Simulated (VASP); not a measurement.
# Fe: density of states, spin by spin

Iron-alpha (Fe) (space group Im3̄m, No. 229), a = 2.781 Å. Calculated in VASP with the PBEsol functional (20 × 20 × 20 k-points). The cell was relaxed with PBEsol. Zero is the Fermi level. The minority spin is drawn downwards.

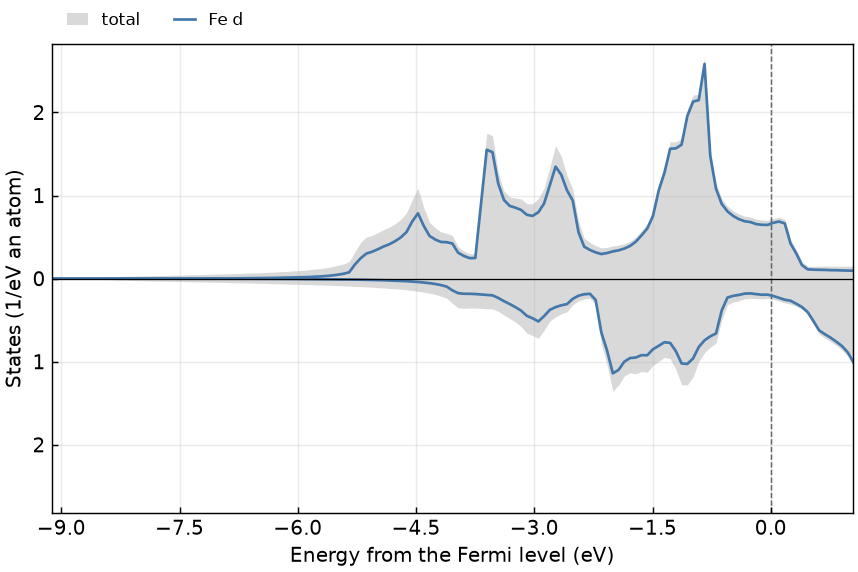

The majority spin holds 2.10 more electrons an atom than the minority spin, so the spin moment is 2.10 μB. At the Fermi level the majority spin has 0.71 and the minority spin 0.25 states per eV and atom, 2.9 times as many in the majority spin. Of the few simple magnetic orders tried, parallel moments have the lowest energy. The curves by orbital count only what lies inside spheres round the atoms.

The run (VASP, SCF and DOS, PBEsol, spin-polarised, Fe, 1 atom, k-mesh 20×20×20, cutoff 400 eV) took 16 s on 4 MPI ranks of Intel Xeon Platinum 8488C (Sapphire Rapids), shared host.
